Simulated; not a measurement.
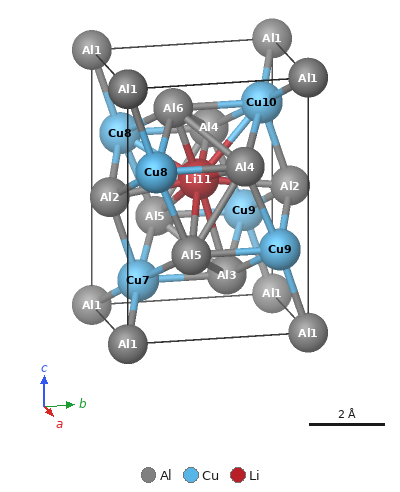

Figure 1. The input geometry (ball-and-stick view of the cell of the calculation, seen slightly off an axis; atoms are numbered from 1 in the order of the input). An atom can appear more than once, as a periodic image.

## Single-point calculation of LiAl6Cu4

LiAl6Cu4 (defect cell, 11 atoms in the cell), computed with DFT PBEsol, scalar-relativistic, plane waves, PAW, PAW set soft_1, no spin polarisation.

The structure derives from a Materials Project entry. Figures and captions count atoms from 1; the log counts them from 0 in places.

**The input**
```yaml
crystal:
  lattice:
    - [-4.0986257031, 0.0, 0.0]
    - [0.0, 0.0, -4.9819853884]
    - [0.0, -7.0990279589, 0.0]
  atoms:
    - { symbol: Al, position: [0.0, 1.0, 0.0] }
    - { symbol: Al, position: [0.5, 1.0, 0.5] }
    - { symbol: Al, position: [0.5, 0.6484631524, 0.1666666667] }
    - { symbol: Al, position: [0.0, 0.6484631524, 0.6666666667] }
    - { symbol: Al, position: [0.0, 0.3515368476, 0.3333333333] }
    - { symbol: Al, position: [0.5, 0.3515368476, 0.8333333333] }
    - { symbol: Cu, position: [0.5, 0.1576574106, 0.1666666667] }
    - { symbol: Cu, position: [0.0, 0.1576574106, 0.6666666667] }
    - { symbol: Cu, position: [0.0, 0.8423425894, 0.3333333333] }
    - { symbol: Cu, position: [0.5, 0.8423425894, 0.8333333333] }
    - { symbol: Li, position: [0.4583333333, 0.4999279917, 0.5416666667] }
basis:
  ecutwfc: 420
kpoints:
  mp_grid: { grid: [8, 6, 4] }
hamiltonian:
  xc: pbesol
  pseudopotentials: { kind: paw, paw: { folder: soft_1 } }
scf:
  occupations: { method: gaussian, width: 0.15 }
output:
  forces: true
  stress: true
  eigenvalues: true
  write_density: true
  write_potential: true
  elf: true
  volumetric_format: npy
```

Run on 4 threads of Arm Neoverse V1, 24 GiB of memory available, shared host.

Command:
```bash
dft run input.yaml --threads 4 --pin off --max-ram 8192MiB --backend cpu --events-out ev --progress --plain --runs-dir out
```

**What the program printed**
```
Warning: [file] the record states the generating functional pbe (its physics header spells it `PBE`), which answers neither for hamiltonian.xc's functional nor for the pbesol family's — results may be inconsistent (PPs are generated against a specific XC)
Warning: [file] the record states the generating functional pbe (its physics header spells it `PBE`), which answers neither for hamiltonian.xc's functional nor for the pbesol family's — results may be inconsistent (PPs are generated against a specific XC)
Warning: [file] the record states the generating functional pbe (its physics header spells it `PBE`), which answers neither for hamiltonian.xc's functional nor for the pbesol family's — results may be inconsistent (PPs are generated against a specific XC)
Engine: dft, aarch64-unknown-linux-gnu
Pseudopotentials: kind: paw
Pseudopotential: Al, paw, valence charge 3, recommended cutoff 420 eV (normal), [file]
Pseudopotential: Cu, paw, valence charge 19, recommended cutoff 420 eV (normal), [file]
Pseudopotential: Li, paw, valence charge 3, recommended cutoff 420 eV (normal), [file]
Functional definition: PBEsol
  exchange = pbesol_x
  correlation = pbesol_c
Crystal: 11 atoms, lattice volume = 144.957 Å³
Basis set: ecut = 420 eV, 2803 PW (Γ), exchange–correlation on 60×72×96 points (8 copies of the dense FFT grid, shifted against one another)
Bands: 60, of which v1, the nominal top of the filled ones, is band 49 counted from 1 (48 counted from 0)
Symmetry: 1 space group operations
Space group: P1 (ITA 1), of the structure as read, at distance tolerance 5.3e-5 Å
k-points: 100 of 192 (time reversal used)
Non-local potential: Al, projectors of the file, l = 0: 2, l = 1: 2, l = 2: 1
Non-local potential: Cu, projectors of the file, l = 0: 3, l = 1: 2, l = 2: 3, l = 3: 1
Non-local potential: Li, projectors of the file, l = 0: 3, l = 1: 2, l = 2: 1
PAW form: soft (Blöchl's): semilocal exchange-correlation on the pseudo side does not see the compensation charge
PAW frozen core: Al, regenerated for the run's functional, and the local potential with it (the file was generated under x = pbe(κ = 0.804, μ = 0.2195149727645171), c = pbe(β = 0.06672455060314922))
PAW frozen core: Cu, regenerated for the run's functional, and the local potential with it (the file was generated under x = pbe(κ = 0.804, μ = 0.2195149727645171), c = pbe(β = 0.06672455060314922))
PAW one-centre angular grid: Al, 110 points (default); XC on 64 Gauss nodes
PAW one-centre angular grid: Cu, 590 points (default); XC on 64 Gauss nodes
PAW one-centre angular grid: Li, 110 points (default); XC on 64 Gauss nodes
Initial density: superposition of atomic densities (chi_scale 0.1, normalization cell, long waves kept (reshape's long-wave potential 0.05 eV rms))
Initial wavefunctions: pseudopotential atomic-orbital guess
Functional: x = pbesol(κ = 0.804, μ = 0.12345679012345678), c = pbesol(β = 0.046)
SCF iter   1: F=—  HF=-29723.169287 eV  |F-HF|=—  |Δ(HF+E_count)|=         —  Δρ=3.79e-1  dr2=1.57e2  ethr=3.10e-3  ⟨swp⟩=10.2  Hψ=28453  notcnv=0
preconditioner: auto → Kerker (q_TF=auto, 2.552 Å⁻¹)  [metal: Δε(μ)=0.009 eV  Ē_g=6.303 eV  σ=0.150 eV  W_gap=0.04  n_scr=38 (ndim 8)  ℏωp=24.5 eV  f_vac=0.000  D(μ)=3.09/eV (n_scr^D=16)]
SCF iter   2: F=—  HF=-29710.421381 eV  |F-HF|=—  |Δ(HF+E_count)|=    1.27e1  Δρ=1.27e-1  dr2=2.45e1  ethr=3.10e-3  ⟨swp⟩=2.9  Hψ=12811  notcnv=0  defer=330
SCF iter   3: F=—  HF=-29707.447986 eV  |F-HF|=—  |Δ(HF+E_count)|=    2.97e0  Δρ=6.10e-2  dr2=6.35e0  ethr=3.10e-3  ⟨swp⟩=3.1  Hψ=10410  notcnv=0  defer=371
SCF iter   4: F=—  HF=-29706.604764 eV  |F-HF|=—  |Δ(HF+E_count)|=   8.43e-1  Δρ=1.59e-2  dr2=7.09e-1  ethr=3.10e-3  ⟨swp⟩=2.6  Hψ=9271  notcnv=0  defer=365
SCF iter   5: F=—  HF=-29706.544242 eV  |F-HF|=—  |Δ(HF+E_count)|=   6.05e-2  Δρ=1.65e-2  dr2=2.31e-1  ethr=7.31e-4  ⟨swp⟩=2.1  Hψ=9838  notcnv=0  defer=380
SCF iter   6: F=—  HF=-29706.491352 eV  |F-HF|=—  |Δ(HF+E_count)|=   5.29e-2  Δρ=2.31e-3  dr2=6.80e-3  ethr=2.38e-4  ⟨swp⟩=2.0  Hψ=9229  notcnv=0  defer=380
SCF iter   7: F=—  HF=-29706.494880 eV  |F-HF|=—  |Δ(HF+E_count)|=   3.53e-3  Δρ=1.45e-3  dr2=3.28e-3  ethr=7.01e-6  ⟨swp⟩=2.0  Hψ=8806  notcnv=0  defer=380
SCF iter   8: F=—  HF=-29706.494372 eV  |F-HF|=—  |Δ(HF+E_count)|=   5.08e-4  Δρ=8.86e-4  dr2=8.09e-4  ethr=3.38e-6  ⟨swp⟩=2.0  Hψ=8175  notcnv=0  defer=380
SCF iter   9: F=—  HF=-29706.494209 eV  |F-HF|=—  |Δ(HF+E_count)|=   1.62e-4  Δρ=2.61e-4  dr2=1.02e-4  ethr=8.34e-7  ⟨swp⟩=2.0  Hψ=7915  notcnv=0  defer=380
SCF iter  10: F=—  HF=-29706.494197 eV  |F-HF|=—  |Δ(HF+E_count)|=   1.22e-5  Δρ=5.32e-5  dr2=6.07e-6  ethr=1.05e-7  ⟨swp⟩=2.1  Hψ=8395  notcnv=0  defer=380
SCF iter  11: F=—  HF=-29706.494174 eV  |F-HF|=—  |Δ(HF+E_count)|=   2.36e-5  Δρ=2.02e-5  dr2=9.18e-7  ethr=6.26e-9  ⟨swp⟩=2.0  Hψ=8580  notcnv=0  defer=380
SCF iter  12: F=—  HF=-29706.494174 eV  |F-HF|=—  |Δ(HF+E_count)|=   1.07e-7  Δρ=1.63e-5  dr2=3.02e-7  ethr=9.46e-10  ⟨swp⟩=2.0  Hψ=10482  notcnv=0  defer=380
SCF iter  13: F=-29706.494174 eV  HF=-29706.494174 eV  |F-HF|=2.56e-8  |Δ(HF+E_count)|=   6.83e-8  Δρ=6.21e-6  dr2=4.50e-8  ethr=1.03e-10  ⟨swp⟩=16.3  Hψ=41410  notcnv=0
SCF 1 converged in 13 iterations: F = -29706.494174 eV  dr2 = 4.50e-8
  greatest PAW one-centre occupation: 1.000 electrons in one spin orbital (limit 2), on the Li atom at site 10 (counted from 0), in its partial waves of l = 0
```

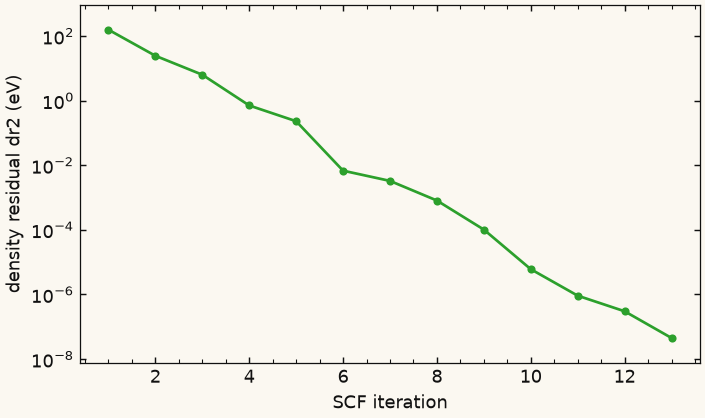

Figure 2. Convergence of the self-consistent field: density residual dr2 against the SCF iteration. The residual falls at every step.

```
SCF converged after 13 iterations
Free energy (F): -29706.494174 eV
Harris-Foulkes:  -29706.494174 eV  (|F-HF|=2.56e-8)
Internal energy: -29706.460171 eV  (E = F + TS)
E sigma→0 (E₀):  -29706.477172 eV
Entropy (-TS):   -0.034003 eV (-3.091 meV/atom)
Fermi energy:    11.725937 eV
--- Per-component energies (eV) ---
  E_band       = -1891.981307
  E_kinetic    = 1219.560297
  E_local      = -24810.186359  (includes V_loc(G=0)·N_el)
  E_nonlocal   = 3580.238569
  E_hartree    = 10819.567438
  E_xc         = -518.521936
  E_vxc        = -557.513149  (∫ρ·V_xc dr)
  E_paw        = -9859.952592  (= ΣΔE_a)
  E_vpaw       = -2963.242778  (= ΣTr[D̂ρ^β])
  E_aug_tail   = 0.004398  (compensation charges beyond the density's cutoff)
  E_ewald      = -10138.109631
  E_core_change = 0.939645  (= ΣΔE_core)
  E_smearing   = -0.034003  (= −TS)
  E_closure    = 0.000000  (closes the sum)
  Σ components = -29706.494174   (vs F -29706.494174, Δ=0.00e0)
--- Forces (eV/Å), atoms counted from 1 ---
  atom   1  Al    -0.00189143    -0.03633076     0.00982195
  atom   2  Al    -0.04685896     0.09171838    -0.00409911
  atom   3  Al    -0.01467183     0.27063100    -0.09996466
  atom   4  Al     0.93560161    -1.04810077    -0.80282277
  atom   5  Al     0.31239680     0.51555709     0.30422490
  atom   6  Al    -0.07117159    -1.72481537     0.60112192
  atom   7  Cu    -0.00540586    -0.01313841    -0.13731582
  atom   8  Cu     0.01424893     0.05618367    -0.32568956
  atom   9  Cu    -0.02997644    -0.04451040     0.18686611
  atom  10  Cu    -0.02174211     0.05679750     0.27369183
  atom  11  Li    -1.07053285     1.87600659    -0.00583234
  max |Σ_I F_I| component: 3.74e-6 eV/Å
--- Stress (GPa, compression-positive) ---
        5.375941      -0.496508      -0.561122
       -0.496508       6.003868      -0.442609
       -0.561122      -0.442609       6.664786
  P = ⅓ Tr σ = 6.0149 GPa (60.149 kbar)
--- Band table (eV; the first three rows and the last of 100) ---
  k-point 0: bands = ["-102.3810", "-102.3602", "-102.3396", "-102.3218", "-59.8960", "-59.8916", "-59.8861", "-59.8754", "-59.8711", "-59.8626", "-59.8564", "-59.8488", "-59.8441", "-59.8345", "-59.8315", "-59.8278", "-34.1855", "0.2356", "2.7009", "3.3791", "4.9958", "5.4498", "5.6156", "6.2474", "6.2514", "6.2864", "6.6206", "6.6274", "6.6589", "6.6699", "6.9896", "7.0364", "7.1006", "7.1301", "7.1440", "7.3339", "7.3451", "7.4828", "7.5036", "7.5701", "7.7332", "7.9831", "8.1942", "8.3633", "8.8425", "10.5319", "11.1458", "11.1924", "11.4673", "11.9947", "12.5234", "12.6241", "14.0229", "14.3258", "14.4038", "14.8614", "15.7689", "16.3029", "16.5614", "16.6608"]
  k-point 1: bands = ["-102.3810", "-102.3602", "-102.3396", "-102.3218", "-59.8960", "-59.8916", "-59.8861", "-59.8754", "-59.8711", "-59.8626", "-59.8564", "-59.8488", "-59.8441", "-59.8345", "-59.8315", "-59.8278", "-34.1855", "0.4151", "1.8175", "4.4216", "5.0930", "5.4601", "5.6001", "6.1859", "6.2900", "6.3103", "6.5774", "6.6287", "6.6370", "6.6582", "6.8167", "7.0006", "7.0799", "7.0949", "7.1240", "7.3299", "7.4093", "7.4583", "7.4936", "7.5321", "7.7699", "8.0600", "8.3186", "8.5452", "8.5754", "9.8207", "10.4078", "11.1756", "11.7644", "12.2421", "12.5200", "13.5436", "14.5588", "14.8286", "14.9135", "15.0660", "15.4204", "15.7448", "15.9517", "16.0223"]
  k-point 2: bands = ["-102.3810", "-102.3602", "-102.3396", "-102.3218", "-59.8960", "-59.8916", "-59.8861", "-59.8754", "-59.8711", "-59.8626", "-59.8564", "-59.8488", "-59.8441", "-59.8345", "-59.8315", "-59.8278", "-34.1855", "0.8903", "1.0156", "5.2085", "5.3467", "5.4430", "5.4494", "6.2072", "6.2345", "6.4476", "6.5078", "6.5250", "6.5397", "6.6924", "6.7200", "6.9498", "7.0060", "7.0600", "7.1146", "7.3187", "7.3428", "7.4556", "7.5218", "7.7560", "7.8877", "8.1429", "8.2585", "8.4486", "8.5198", "9.1564", "9.5963", "11.7967", "11.9336", "12.8537", "13.1836", "13.5092", "13.7987", "14.7549", "14.9504", "15.1518", "15.3426", "15.5013", "15.8199", "16.3789"]
  k-point 99: bands = ["-102.3810", "-102.3602", "-102.3396", "-102.3218", "-59.8961", "-59.8917", "-59.8862", "-59.8755", "-59.8712", "-59.8627", "-59.8564", "-59.8488", "-59.8440", "-59.8344", "-59.8315", "-59.8277", "-34.1851", "3.8290", "3.9354", "3.9918", "4.0693", "4.2607", "4.3944", "5.0354", "5.1987", "6.2024", "6.2323", "6.6883", "6.7184", "6.7300", "6.7364", "6.9508", "6.9591", "6.9754", "7.0049", "7.0089", "7.0217", "7.3297", "7.3673", "7.3979", "7.4451", "7.4549", "7.5188", "8.0984", "8.1119", "9.6885", "9.7962", "10.7261", "11.1801", "12.1280", "12.2195", "12.2759", "12.5590", "16.3388", "16.5254", "16.7392", "16.8074", "16.9094", "17.0015", "17.0438"]
```

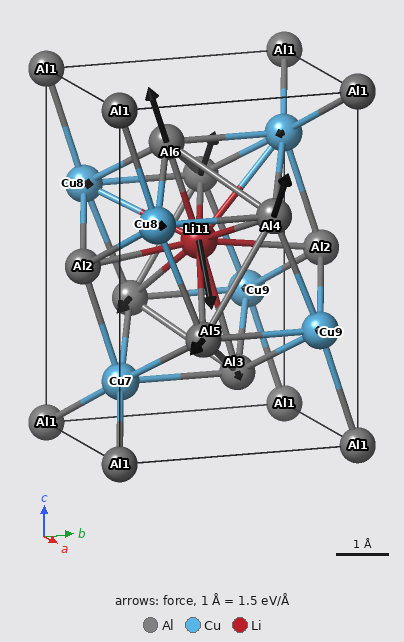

Figure 3. Forces on the atoms as black arrows (ball-and-stick view of the cell of the calculation, seen slightly off an axis; atoms are numbered from 1 in the order of the input); the smallest are left out. The largest act on Li11 (2.16 eV/Å); Al6 (1.83 eV/Å); Al4 (1.62 eV/Å); Al5 (0.68 eV/Å). The geometry is not a stationary point of this energy.

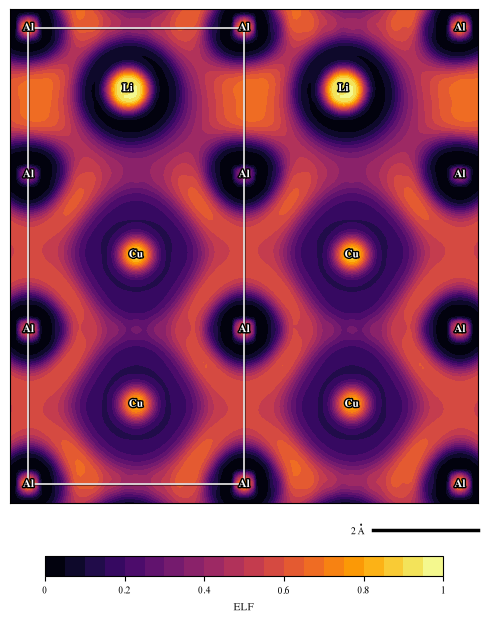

Figure 4. ELF on the (011̄) plane of the calculation cell. Atoms in the plane: Al, Cu and Li. Li–Al (2.21 Å): the ELF is about 0.45 at the midpoint (no localised pair between them). Al–Al (2.79 Å): the ELF peaks at about 0.70 between the atoms. Al–Cu (2.49 Å): the ELF is about 0.45 at the midpoint (no localised pair between them). Li–Al (2.50 Å): the ELF is about 0.45 at the midpoint; no shared electron pair. Al–Cu (2.56 Å): the ELF peaks at about 0.65 between the atoms. The strong features right at Cu and Li lie inside the PAW spheres (semicore, d or f shells) and say nothing about bonding. The fields are those of the smooth PAW valence density.

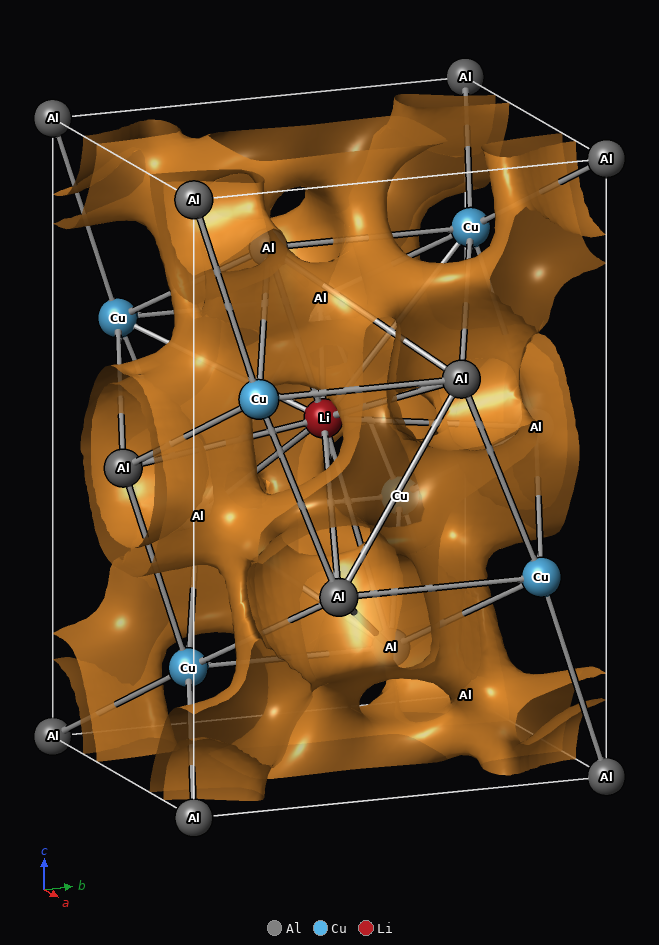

Figure 5. Isosurface of the ELF at 0.5 (orange), seen slightly off an axis. Only the valence region is drawn (cores and ρ < 0.01 e/Å³ removed). Sticks mark near contacts. The outline is the calculation cell. Along the contacts the grid gives the following. Li–Al (2.21 Å): the ELF is about 0.45 at the midpoint; no localised pair between them. Al–Cu (2.45 Å): the ELF peaks at about 0.70 between the atoms.

**Key numbers**

```json
{"quantity": "outcome", "value": "converged"}
{"quantity": "electrons treated", "value": "97"}
{"quantity": "free energy", "value": "−29706.4942 eV"}
{"quantity": "Fermi energy", "value": "11.726 eV"}
{"quantity": "gap on the k-point mesh", "value": "none (metallic)"}
{"quantity": "pressure", "value": "6.01 GPa"}
{"quantity": "largest force (length of the vector)", "value": "2.160 eV/Å"}
{"quantity": "wall time", "value": "45 s (CPU time 3 min)"}
{"quantity": "peak memory", "value": "0.89 GiB"}
```

The program warns: the PAW datasets were made with another functional.
